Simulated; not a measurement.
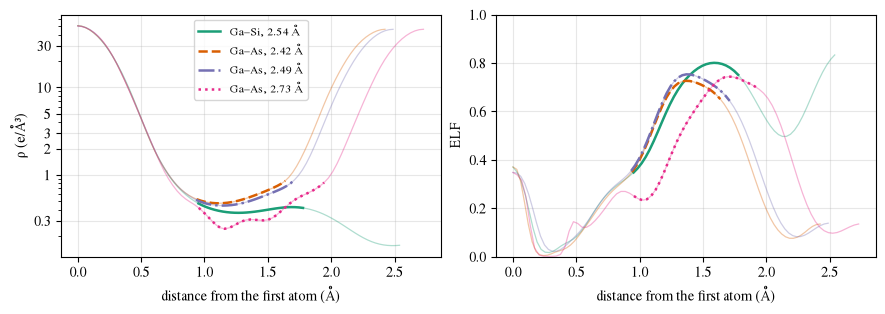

*Ga2SiAs2 (slab). Valence charge density (pseudo) and ELF along straight lines between neighbouring atoms. Thin, pale parts lie inside the atomic spheres.*

A point of a scan over the structure, not its minimum; not relaxed (largest force 1.1 eV/Å); PAW files of the earlier set (soft_1); the program warned that a starting moment wasn't kept; spin-polarised, but the moments vanished.

Computed with DFT PBE, scalar-relativistic, plane waves, PAW.

In a PAW calculation such maps are meaningful between the atoms, not at the nuclei.

Q: Compare the contacts.

A: Ga–Si (2.54 Å): the density is about 0.37 e/Å³ at the midpoint; the ELF peaks at about 0.80 in the valence shell of Si, 1.0 Å from its nucleus, and is about 0.65 at the midpoint.
Ga–As (2.42 Å): ρ at the midpoint is about 0.49 e/Å³; the ELF peaks at about 0.75 between the atoms.
Ga–As (2.49 Å): the density is about 0.46 e/Å³ at the midpoint; the ELF is about 0.70 at the midpoint.
Ga–As (2.73 Å): the density is about 0.31 e/Å³ at the midpoint, with its minimum of 0.24 e/Å³ about 1.2 Å from Ga; the ELF is about 0.55 at the midpoint and 0.25 at its lowest between the atoms.

A run of the PBE relaxation behind this (5 atoms in its input) took 14 min on 2 threads of Arm Neoverse N1, with a peak memory of 1 GiB. The command was `dft run input.yaml --threads 2 --pin off --max-ram 6144MiB --backend cpu --events-out ev --progress --plain --runs-dir out`. The host was shared with other jobs. The program was a development build.
